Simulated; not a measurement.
# Lattice dynamics of SnSe2 (P-3m1)

Aim: the vibrations of SnSe2 (P-3m1), their spectra, and whether the structure is stable.

Calculated with an electronic-structure code; DFT PBEsol, scalar-relativistic, plane waves, PAW.

**What experiment says.**

“Temperature Dependent Excitonic Transition Energy and Enhanced Electron-Phonon Coupling in Layered Ternary SnS2-xSex Semiconductors with Fully Tunable Stoichiometry” (2021, pmc:8069899) reports for SnSe2, CdI2-type layered, by HRTEM (CVT-grown single crystal): lattice constant a 3.83 ± 0.02 Å [a from HRTEM images, limited precision; measurement temperature not stated]; lattice constant c 6.12 ± 0.02 Å [measurement temperature not stated].

For SnSe2, H1 hexagonal (CdI2-type, 1T) (commercial single crystal, neon medium, low pressure (value not stated), 300 K), “Unusual pressure-induced periodic lattice distortion in SnSe2” (2018, arxiv:1807.04993) gives, by Raman in diamond anvil cell, 488 nm excitation: Raman mode (Eg, approximate position in the low-pressure spectrum) about 120 cm⁻¹ [Rounded position in the low-pressure spectrum; exact pressure not stated, may not be …]; Raman mode (A1g, approximate position in the low-pressure spectrum) about 190 cm⁻¹ [Rounded position in the low-pressure spectrum; exact pressure not stated, may not be …].

## (1) The structure

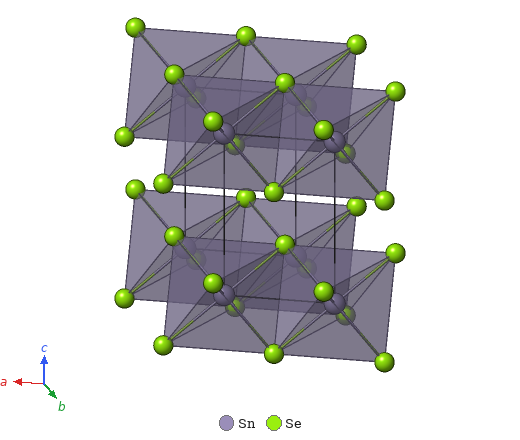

The cell as given, from a free direction (tin purple, selenium green). Some periodic images of atoms are drawn too.

## (2) Relaxation, k-mesh 9×9×4

Harmonic phonons are second derivatives at a point where the forces vanish, and they are wanted at zero stress, so atoms and cell are relaxed first.

The input, input.yaml:

```yaml
crystal:
  lattice:
    - [3.811, 0.0, 0.0]
    - [-1.9055, 3.3004228138, 0.0]
    - [0.0, 0.0, 6.136]
  atoms:
    - { symbol: Sn, position: [0.0, 0.0, 0.0] }
    - { symbol: Se, position: [0.3333333333, 0.6666666667, 0.249] }
    - { symbol: Se, position: [0.6666666667, 0.3333333333, 0.751] }
kpoints:
  mp_grid: { grid: [9, 9, 4] }
hamiltonian:
  xc: pbesol
scf:
  occupations: { method: gaussian, width: 0.02 }
output:
  forces: true
  stress: true
  eigenvalues: true
  write_density: true
  write_potential: true
  elf: true
  volumetric_format: npy
relax:
  adjacent_minimum: "off"
  f_tol: 0.005
  max_steps: 80
  cell: { stress_tol: 0.05 }
```

Started as:

```console
$ dft run input.yaml --threads 4 --pin off --max-ram 14336MiB --backend cpu --events-out ev --progress --plain --runs-dir out
```

Numbers of over 12 decimals in the logs are rounded to 6 here.

Output:

```text
Engine: dft, aarch64-unknown-linux-gnu
Pseudopotentials: kind: paw
Pseudopotential: Sn, paw, valence charge 14, recommended cutoff 420 eV (normal), Sn.paw
Pseudopotential: Se, paw, valence charge 16, recommended cutoff 420 eV (normal), Se.paw
Functional definition: PBEsol
  exchange = pbesol_x
  correlation = pbesol_c
Crystal: 3 atoms, lattice volume = 77.178 Å³
Basis set: ecut = 420 eV, 1485 PW (Γ), exchange–correlation on 54×54×90 points (8 copies of the dense FFT grid, shifted against one another)
Bands: 28, of which v1, the nominal top of the filled ones, is band 23 counted from 1 (22 counted from 0)
Symmetry: 12 space group operations
Space group: P-3m1 (ITA 164), of the structure as read, at distance tolerance 4.3e-5 Å
k-points: 43 of 324
Non-local potential: Sn, projectors of the file, l = 0: 2, l = 1: 2, l = 2: 2, l = 3: 2
Non-local potential: Se, projectors of the file, l = 0: 2, l = 1: 2, l = 2: 3, l = 3: 1
PAW form: soft (Blöchl's): semilocal exchange-correlation on the pseudo side does not see the compensation charge
PAW frozen core: Sn, regenerated for the run's functional, and the local potential with it (the file was generated under x = pbe(κ = 0.804, μ = 0.219515), c = pbe(β = 0.066725))
PAW frozen core: Se, regenerated for the run's functional, and the local potential with it (the file was generated under x = pbe(κ = 0.804, μ = 0.219515), c = pbe(β = 0.066725))
PAW one-centre angular grid: Sn, 590 points (default); XC on 64 Gauss nodes
PAW one-centre angular grid: Se, 590 points (default); XC on 64 Gauss nodes
Initial density: superposition of atomic densities (neutral atoms: chi_scale 0, normalization atom), corrected by the library's trained network
Initial wavefunctions: pseudopotential atomic-orbital guess
Functional: x = pbesol(κ = 0.804, μ = 0.123457), c = pbesol(β = 0.046)
SCF iter   1: F=—  HF=-16799.186978 eV  |F-HF|=—  |Δ(HF+E_count)|=         —  Δρ=2.26e-3  dr2=3.69e-3  ethr=1.77e-3  ⟨swp⟩=6.9  Hψ=5428  notcnv=0
preconditioner: auto → Resta (q_TF=auto, 2.503 Å⁻¹)  ε∞=2.8  [insulator: Δε(μ)=0.701 eV  Ē_g=16.133 eV  σ=0.020 eV  W_gap=1.00  n_scr=22 (ndim 8)  ℏωp=21.6 eV  f_vac=0.080  D(μ)=0.00/eV (n_scr^D=0)  ε∞_Penn≈2.8]
SCF iter   2: F=—  HF=-16799.183914 eV  |F-HF|=—  |Δ(HF+E_count)|=   3.06e-3  Δρ=1.12e-3  dr2=8.55e-4  ethr=8.02e-6  ⟨swp⟩=3.0  Hψ=2710  notcnv=0  defer=43
SCF iter   3: F=—  HF=-16799.183874 eV  |F-HF|=—  |Δ(HF+E_count)|=   4.05e-5  Δρ=3.30e-4  dr2=6.88e-5  ethr=1.86e-6  ⟨swp⟩=2.0  Hψ=1893  notcnv=0  defer=43
SCF iter   4: F=—  HF=-16799.183892 eV  |F-HF|=—  |Δ(HF+E_count)|=   1.84e-5  Δρ=1.18e-4  dr2=1.14e-5  ethr=1.50e-7  ⟨swp⟩=2.0  Hψ=1714  notcnv=0  defer=43
SCF iter   5: F=—  HF=-16799.183900 eV  |F-HF|=—  |Δ(HF+E_count)|=   7.98e-6  Δρ=2.51e-5  dr2=8.10e-7  ethr=2.47e-8  ⟨swp⟩=2.0  Hψ=1437  notcnv=0  defer=43
SCF iter   6: F=—  HF=-16799.183901 eV  |F-HF|=—  |Δ(HF+E_count)|=   6.36e-7  Δρ=9.78e-6  dr2=1.05e-7  ethr=2.17e-10  ⟨swp⟩=13.0  Hψ=9962  notcnv=0
SCF iter   7: F=-16799.183901 eV  HF=-16799.183901 eV  |F-HF|=1.54e-8  |Δ(HF+E_count)|=   1.82e-7  Δρ=2.52e-6  dr2=6.63e-9  ethr=2.17e-10  ⟨swp⟩=9.7  Hψ=7427  notcnv=0
SCF 1 converged in 7 iterations: F = -16799.183901 eV  dr2 = 6.63e-9
  greatest PAW one-centre occupation: 1.000 electrons in one spin orbital (limit 2), on the Se atom at site 2 (counted from 0), in its partial waves of l = 2
relax step   1: F+E_penalty+E_count = -16799.18390085 eV  Δ(F+E_penalty+E_count) = +0.000e0 eV  max|allowed force component| = 6.035e-1 eV/Å  Δτ_max = 0.0000 Å  P = +2.501 GPa  Ω = 77.178 Å³  (7 SCF iters, dr2 threshold 1.00e-7 eV, accepted)
Crystal: 3 atoms, lattice volume = 76.246 Å³
Basis set: ecut = 420 eV, 1509 PW (Γ), exchange–correlation on 54×54×90 points (8 copies of the dense FFT grid, shifted against one another)
Initial density: handed on by an earlier stage of this run
Initial wavefunctions: those handed on with the density
iter 1 solved again at ethr=3.27e-4 eV; its pass at ethr=3.10e-3 eV (dr2=1.50e-1 eV) is discarded
SCF iter   1: F=—  HF=-16799.098231 eV  |F-HF|=—  |Δ(HF+E_count)|=         —  Δρ=1.22e-2  dr2=1.52e-1  ethr=3.27e-4  ⟨swp⟩=1.1  Hψ=6659  notcnv=0
preconditioner: auto → LDOS  [insulator: Δε(μ)=0.034 eV  Ē_g=15.742 eV  σ=0.020 eV  W_gap=0.75  n_scr=22 (ndim 8)  ℏωp=21.7 eV  f_vac=0.025  D(μ)=0.56/eV (n_scr^D=2)  ε∞_Penn≈2.9  β→1.0]
SCF iter   2: F=—  HF=-16799.115346 eV  |F-HF|=—  |Δ(HF+E_count)|=   1.71e-2  Δρ=9.94e-3  dr2=2.63e-1  ethr=3.27e-4  ⟨swp⟩=3.1  Hψ=2630  notcnv=0
SCF iter   3: F=—  HF=-16799.051404 eV  |F-HF|=—  |Δ(HF+E_count)|=   6.39e-2  Δρ=1.46e-3  dr2=5.80e-3  ethr=3.27e-4  ⟨swp⟩=3.3  Hψ=2293  notcnv=0  defer=28
SCF iter   4: F=—  HF=-16799.050455 eV  |F-HF|=—  |Δ(HF+E_count)|=   9.49e-4  Δρ=3.66e-4  dr2=5.53e-5  ethr=1.26e-5  ⟨swp⟩=2.0  Hψ=1595  notcnv=0  defer=35
SCF iter   5: F=—  HF=-16799.050497 eV  |F-HF|=—  |Δ(HF+E_count)|=   4.17e-5  Δρ=5.06e-5  dr2=1.97e-6  ethr=1.20e-7  ⟨swp⟩=2.7  Hψ=2135  notcnv=0  defer=35
SCF iter   6: F=-16799.050496 eV  HF=-16799.050496 eV  |F-HF|=2.12e-7  |Δ(HF+E_count)|=   1.79e-7  Δρ=1.37e-5  dr2=1.87e-7  ethr=6.52e-10  ⟨swp⟩=13.7  Hψ=11497  notcnv=0
SCF 2 converged in 6 iterations: F = -16799.050496 eV  dr2 = 1.87e-7
relax step   2: F+E_penalty+E_count = -16799.05049623 eV  Δ(F+E_penalty+E_count) = +1.334e-1 eV  max|allowed force component| = 1.082e0 eV/Å  Δτ_max = 0.1933 Å  P = -2.978 GPa  Ω = 76.246 Å³  energy of the carried Pulay correction = +2.417e-4 eV  (6 SCF iters, dr2 threshold 3.00e-7 eV, rejected (line search))
Crystal: 3 atoms, lattice volume = 77.458 Å³
iter 1 solved again at ethr=1.29e-4 eV; its pass at ethr=3.10e-3 eV (dr2=5.92e-2 eV) is discarded
SCF iter   1: F=—  HF=-16799.238661 eV  |F-HF|=—  |Δ(HF+E_count)|=         —  Δρ=7.71e-3  dr2=5.90e-2  ethr=1.29e-4  ⟨swp⟩=1.5  Hψ=6383  notcnv=0
preconditioner: auto → Resta (q_TF=auto, 2.501 Å⁻¹)  ε∞=2.8  [insulator: Δε(μ)=0.617 eV  Ē_g=15.944 eV  σ=0.020 eV  W_gap=1.00  n_scr=22 (ndim 8)  ℏωp=21.5 eV  f_vac=0.052  D(μ)=0.00/eV (n_scr^D=0)  ε∞_Penn≈2.8]
SCF iter   2: F=—  HF=-16799.222338 eV  |F-HF|=—  |Δ(HF+E_count)|=   1.63e-2  Δρ=3.54e-3  dr2=9.64e-3  ethr=1.28e-4  ⟨swp⟩=2.0  Hψ=1601  notcnv=0
SCF iter   3: F=—  HF=-16799.219574 eV  |F-HF|=—  |Δ(HF+E_count)|=   2.76e-3  Δρ=9.48e-4  dr2=9.53e-4  ethr=2.10e-5  ⟨swp⟩=2.0  Hψ=1758  notcnv=0
SCF iter   4: F=—  HF=-16799.219463 eV  |F-HF|=—  |Δ(HF+E_count)|=   1.11e-4  Δρ=2.95e-4  dr2=6.60e-5  ethr=2.07e-6  ⟨swp⟩=2.0  Hψ=2397  notcnv=0
SCF iter   5: F=—  HF=-16799.219460 eV  |F-HF|=—  |Δ(HF+E_count)|=   3.26e-6  Δρ=1.01e-4  dr2=8.26e-6  ethr=1.43e-7  ⟨swp⟩=2.0  Hψ=2193  notcnv=0
SCF iter   6: F=—  HF=-16799.219464 eV  |F-HF|=—  |Δ(HF+E_count)|=   3.75e-6  Δρ=2.50e-5  dr2=5.03e-7  ethr=1.80e-8  ⟨swp⟩=2.0  Hψ=2192  notcnv=0
SCF iter   7: F=—  HF=-16799.219465 eV  |F-HF|=—  |Δ(HF+E_count)|=   1.22e-6  Δρ=6.86e-6  dr2=3.02e-8  ethr=1.09e-9  ⟨swp⟩=2.0  Hψ=1763  notcnv=0
SCF iter   8: F=—  HF=-16799.219465 eV  |F-HF|=—  |Δ(HF+E_count)|=   2.26e-8  Δρ=1.23e-6  dr2=1.48e-9  ethr=6.56e-11  ⟨swp⟩=2.0  Hψ=1763  notcnv=0
SCF iter   9: F=—  HF=-16799.219465 eV  |F-HF|=—  |Δ(HF+E_count)|=   2.09e-9  Δρ=2.84e-7  dr2=9.25e-11  ethr=3.23e-12  ⟨swp⟩=2.0  Hψ=2193  notcnv=0
SCF iter  10: F=-16799.219465 eV  HF=-16799.219465 eV  |F-HF|=3.64e-12  |Δ(HF+E_count)|=  1.38e-10  Δρ=6.32e-8  dr2=4.72e-12  ethr=1.00e-12  ⟨swp⟩=6.0  Hψ=5557  notcnv=0
SCF 3 converged in 10 iterations: F = -16799.219465 eV  dr2 = 4.72e-12
relax step   3: F+E_penalty+E_count = -16799.21946487 eV  Δ(F+E_penalty+E_count) = -3.556e-2 eV  max|allowed force component| = 7.958e-2 eV/Å  Δτ_max = 0.0694 Å  P = -0.327 GPa  Ω = 77.458 Å³  energy of the carried Pulay correction = -7.199e-5 eV  (10 SCF iters, accepted)
[...]
relax step   4: F+E_penalty+E_count = -16799.22021778 eV  Δ(F+E_penalty+E_count) = -7.529e-4 eV  max|allowed force component| = 1.646e-4 eV/Å  Δτ_max = 0.0123 Å  P = -0.004 GPa  Ω = 77.571 Å³  energy of the carried Pulay correction = -1.011e-4 eV  (5 SCF iters, dr2 threshold 3.00e-7 eV, accepted)
Initial wavefunctions: pseudopotential atomic-orbital guess (no wavefunctions were taken with the density)
iter 1 solved again at ethr=1.37e-7 eV; its pass at ethr=3.10e-3 eV (dr2=6.31e-5 eV) is discarded
SCF iter   1: F=—  HF=-16799.219756 eV  |F-HF|=—  |Δ(HF+E_count)|=         —  Δρ=2.79e-4  dr2=1.36e-6  ethr=1.37e-7  ⟨swp⟩=3.1  Hψ=8334  notcnv=0
preconditioner: auto → Resta (q_TF=auto, 2.501 Å⁻¹)  ε∞=2.8  [insulator: Δε(μ)=0.599 eV  Ē_g=15.995 eV  σ=0.020 eV  W_gap=1.00  n_scr=22 (ndim 8)  ℏωp=21.5 eV  f_vac=0.055  D(μ)=0.00/eV (n_scr^D=0)  ε∞_Penn≈2.8]
SCF iter   2: F=—  HF=-16799.220171 eV  |F-HF|=—  |Δ(HF+E_count)|=   4.15e-4  Δρ=1.41e-4  dr2=3.47e-7  ethr=2.96e-9  ⟨swp⟩=2.0  Hψ=1513  notcnv=0
SCF iter   3: F=—  HF=-16799.220306 eV  |F-HF|=—  |Δ(HF+E_count)|=   1.36e-4  Δρ=8.45e-6  dr2=7.56e-9  ethr=7.55e-10  ⟨swp⟩=2.0  Hψ=1527  notcnv=0
SCF iter   4: F=—  HF=-16799.220307 eV  |F-HF|=—  |Δ(HF+E_count)|=   4.51e-7  Δρ=9.63e-7  dr2=1.29e-9  ethr=1.64e-11  ⟨swp⟩=2.0  Hψ=2193  notcnv=0
SCF iter   5: F=—  HF=-16799.220307 eV  |F-HF|=—  |Δ(HF+E_count)|=   1.40e-9  Δρ=4.59e-7  dr2=4.12e-10  ethr=2.79e-12  ⟨swp⟩=2.0  Hψ=2193  notcnv=0
SCF iter   6: F=—  HF=-16799.220307 eV  |F-HF|=—  |Δ(HF+E_count)|=  4.58e-10  Δρ=1.95e-7  dr2=5.52e-11  ethr=1.00e-12  ⟨swp⟩=2.3  Hψ=1704  notcnv=0
SCF iter   7: F=-16799.220307 eV  HF=-16799.220307 eV  |F-HF|=7.28e-12  |Δ(HF+E_count)|=  7.28e-11  Δρ=5.72e-8  dr2=5.88e-12  ethr=1.00e-12  ⟨swp⟩=6.0  Hψ=5027  notcnv=0
SCF 5 converged in 7 iterations: F = -16799.220307 eV  dr2 = 5.88e-12
relax step   5: F+E_penalty+E_count = -16799.22030688 eV  Δ(F+E_penalty+E_count) = -8.909e-5 eV  max|allowed force component| = 6.270e-5 eV/Å  Δτ_max = 0.0000 Å  P = -0.007 GPa  Ω = 77.571 Å³  stress off target by 2.09e-2 GPa  SCF on the basis re-selected at this cell (its energy is not comparable with the rows above)  (7 SCF iters)
basis re-selected at this cell: Δ(F+E_penalty+E_count) = -8.909e-5 eV, ΔP = -0.003 GPa vs the last step (what re-selecting the basis moved, of the pressure what is left beyond the Pulay correction that the steps carried, after the strain that the cell walked since its last selection, with what the two solves' SCF thresholds leave and, on support functions, any second-order correction that the steps lacked; it is no m [...]
SCF converged after 7 iterations
Free energy (F): -16799.220307 eV
Harris-Foulkes:  -16799.220307 eV  (|F-HF|=7.28e-12)
Internal energy: -16799.220307 eV  (E = F + TS)
E sigma→0 (E₀):  -16799.220307 eV
Fermi energy:    8.267898 eV
--- Per-component energies (eV) ---
  E_band       = -865.873580
  E_kinetic    = 424.818332
  E_local      = -5991.916252  (includes V_loc(G=0)·N_el)
  E_nonlocal   = -1214.411283
  E_hartree    = 3066.850117
  E_xc         = -584.550096
  E_vxc        = -291.713481  (∫ρ·V_xc dr)
  E_paw        = -7805.396462  (= ΣΔE_a)
  E_vpaw       = 73.649992  (= ΣTr[D̂ρ^β])
  E_aug_tail   = -0.001230  (compensation charges beyond the density's cutoff)
  E_ewald      = -4696.915174
  E_core_change = 2.301741  (= ΣΔE_core)
  E_smearing   = -0.000000  (= −TS)
  E_closure    = -0.000000  (closes the sum)
  Σ components = -16799.220307   (vs F -16799.220307, Δ=0.00e0)
--- Forces (eV/Å), atoms counted from 1 ---
  atom   1  Sn     0.00000000    -0.00000000     0.00000000
  atom   2  Se     0.00000000    -0.00000000     0.00006270
  atom   3  Se     0.00000000     0.00000000    -0.00006270
  max |Σ_I F_I| component: 9.25e-18 eV/Å
--- Stress (GPa, compression-positive) ---
       -0.020862       0.000000       0.000000
       -0.000000      -0.020862      -0.000000
        0.000000      -0.000000       0.020131
  P = ⅓ Tr σ = -0.0072 GPa (-0.072 kbar)
--- Band table (eV; the first three rows and the last of 43) ---
  k-point 0: bands = [... 19 lower, 7.3841, 7.6200, 7.6200, 7.8556, 8.8285, 10.9310, 12.5547, 12.5547, ... 1 higher]
  k-point 1: bands = [... 19 lower, 7.3082, 7.3082, 7.7325, 7.7325, 9.8042, 10.9179, 12.3961, 12.3961, ... 1 higher]
  k-point 2: bands = [... 19 lower, 7.2606, 7.2606, 7.8180, 7.8180, 10.4193, 10.8173, 12.2469, 12.2469, ... 1 higher]
  k-point 42: bands = [... 19 lower, 3.7721, 4.2369, 7.5686, 7.5686, 10.2409, 12.2741, 12.2741, 13.8089, ... 1 higher]
--- Relaxed structure (4 steps of the walk, 3 accepted, 1 SCFs on fresh bases) ---
  F+E_penalty+E_count = -16799.22030688 eV   max|allowed force component| = 6.270e-5 eV/Å   (the final SCF, on the basis selected at the relaxed cell)
  cell:  # Å, volume = 77.5715 Å³
    - [3.819176, 0, 1.4383342362829135e-18]
    - [-1.909588, 3.307503, -7.19167118141456e-19]
    - [2.3158275712049397e-18, 0, 6.140901]
  atoms:
    - { symbol: Sn, position: [0, 0, 0] }
    - { symbol: Se, position: [0.333333, 0.666667, 0.258308] }
    - { symbol: Se, position: [0.666667, 0.333333, 0.741692] }
```

It took 8.5 s on 4 threads of Arm Neoverse V1, shared host; peak memory 0.45 GiB.

The steps of the relaxation:

```tsv
step	energy less that of the first step (eV)	largest force component (eV/Å)	pressure (GPa)	volume (Å³)
1	0.0000	0.6035	2.50	77.18
2	0.1334	1.0822	-2.98	76.25
3	-0.0356	0.0796	-0.33	77.46
4	-0.0363	0.0002	0.00	77.57
5*	-0.0364	0.0001	-0.01	77.57
```

Relaxation steps marked * repeat the geometry before them on a plane-wave basis chosen anew for their cell, so energy and pressure can jump there. Relaxation step 2 was tried and not accepted.

The run keeps the 12 symmetry operations that it works with, so distortions that break them were not tested.

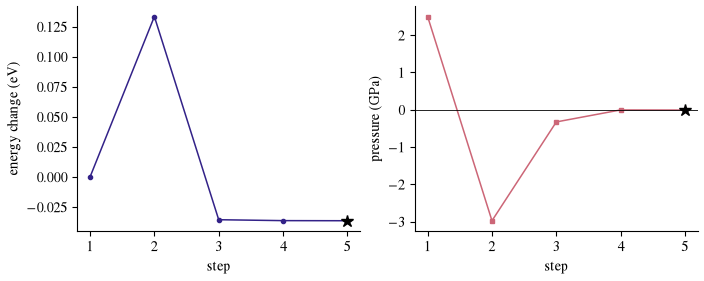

Energy and pressure along the relaxation. Stars mark steps on a basis chosen anew.

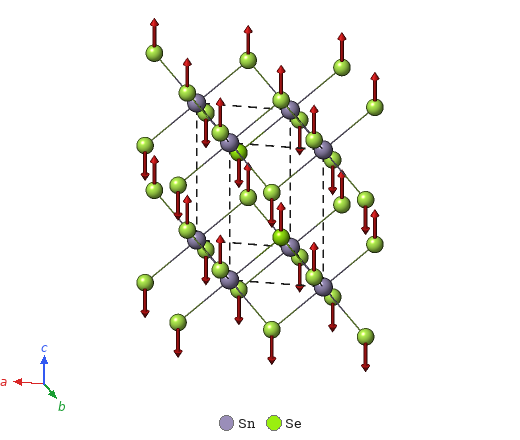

Displacements in the relaxation, exaggerated, measured against the changing cell; the longest in the cell stands for 0.06 Å. Some periodic images of atoms are drawn too.

```tsv
conventional cell, symmetrised	before	after	change
a (Å)	3.811	3.819	+0.2 %
b (Å)	3.811	3.819	+0.2 %
c (Å)	6.136	6.141	+0.1 %
volume (Å³/atom)	25.73	25.86	+0.5 %
```

The atoms that moved most (Å, as changes of fractional coordinates times the final cell):

```tsv
atom	dx	dy	dz	length
Se3	0.000	0.000	-0.057	0.057
Se2	0.000	0.000	0.057	0.057
```

Final coordinates:

```
Sn Se
1.0
     3.81918    0.00000    0.00000
    -1.90959    3.30750    0.00000
     0.00000    0.00000    6.14090
Sn Se
1 2
Direct
  0.00000 0.00000 0.00000
  0.33333 0.66667 0.25831
  0.66667 0.33333 0.74169
```

This step gave:

```yaml
pressure: -0.007198 GPa
gap_on_the_k_mesh: 0.5986 eV
volume_per_atom: 25.86 Å³
direct_gap_on_mesh: 0.9729 eV
```

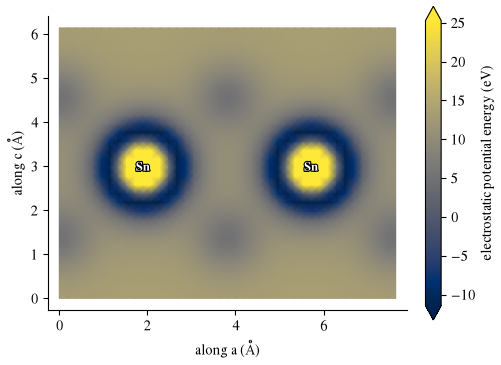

Electrostatic potential energy in the ac plane at fractional y = 0.000, with atoms of Sn within 0.2 Å of it. With pseudopotentials it is smooth inside the atoms' cores, unlike the true potential. The map starts off the cell's origin, so that atoms lie inside it.

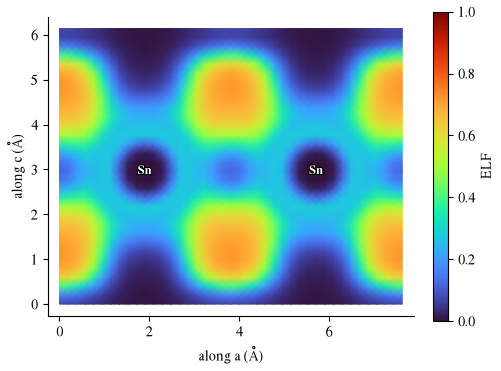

ELF in the ac plane at fractional y = 0.000, with atoms of Sn within 0.2 Å of it. It is the smooth field of the valence electrons, not physical close to the nuclei. The map starts off the cell's origin, so that atoms lie inside it.

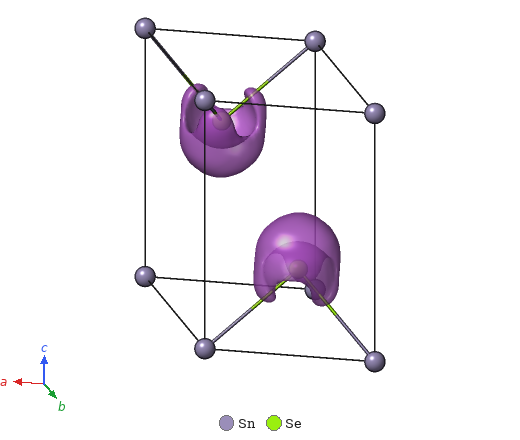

Surface of ELF = 0.78. Bonds to atoms that aren't drawn are left out.

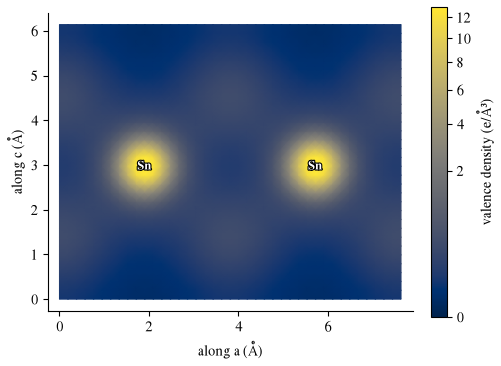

Valence density in the ac plane at fractional y = 0.000, with atoms of Sn within 0.2 Å of it. It is the smooth field of the valence electrons, not physical close to the nuclei. The map starts off the cell's origin, so that atoms lie inside it. The colour scale is stretched toward low values.

In this step the volume went from 25.73 to 25.86 Å³/atom.

## (3) Relaxation, k-mesh 12×12×6

The relaxation is repeated from its end, on the mesh and smearing that suit the cell and gap now reached.

input.yaml, the sections that differ from step 2:

```yaml
crystal:
  lattice:
    - [3.8191757802, 0.0, 0.0]
    - [-1.9095878901, 3.3075032472, 0.0]
    - [0.0, 0.0, 6.1409008998]
  atoms:
    - { symbol: Sn, position: [0.0, 0.0, 0.0] }
    - { symbol: Se, position: [0.3333333333, 0.6666666667, 0.2583078385] }
    - { symbol: Se, position: [0.6666666667, 0.3333333333, 0.7416921615] }
kpoints:
  mp_grid: { grid: [12, 12, 6] }
output:
  forces: true
  stress: true
  eigenvalues: true
# hamiltonian, scf, relax: as in step 2
```

Output:

```text
[...]
Crystal: 3 atoms, lattice volume = 77.571 Å³
Basis set: ecut = 420 eV, 1509 PW (Γ), exchange–correlation on 54×54×90 points (8 copies of the dense FFT grid, shifted against one another)
Bands: 28, of which v1, the nominal top of the filled ones, is band 23 counted from 1 (22 counted from 0)
Symmetry: 12 space group operations
[...]
k-points: 100 of 864
[...]
--- Relaxed structure (1 steps of the walk, 1 accepted, 1 SCFs on fresh bases) ---
[...]
cell:  # Å, volume = 77.5715 Å³
    - [3.819176, 0.0, 0.0]
    - [-1.909588, 3.307503, 0.0]
    - [0.0, 0.0, 6.1409008998]
  atoms:
    - { symbol: Sn, position: [0.0, 0.0, 0.0] }
    - { symbol: Se, position: [0.333333, 0.666667, 0.2583078385] }
    - { symbol: Se, position: [0.666667, 0.333333, 0.741692] }
[key lines of the parts left out:]
SCF converged after 5 iterations
Free energy (F): -16799.220970 eV
Fermi energy:    8.234567 eV
P = ⅓ Tr σ = -0.0051 GPa (-0.051 kbar)
```

Wall time 6.9 s (4 threads); peak memory 0.51 GiB; 25 s of CPU time.

Little changed from the start: no atom moved by 0.005 Å and no cell edge by 0.1 %.

This step gave:

```yaml
pressure: -0.005103 GPa
gap_on_the_k_mesh: 0.4767 eV
direct_gap_on_mesh: 0.9731 eV
```

In this step the volume went from 25.86 to 25.86 Å³/atom.

(Part 1 of 2 ends here.)

[Logs are printed without paths, hosts, clocks, repeated set-up lines and the standing remarks that a program may print on its own settings, such as how far it seeks lower states.]

[Hosts, paths, dates, database ids (printed as entryN), source tags and the programs' standing remarks are cut or masked in the printed files.]
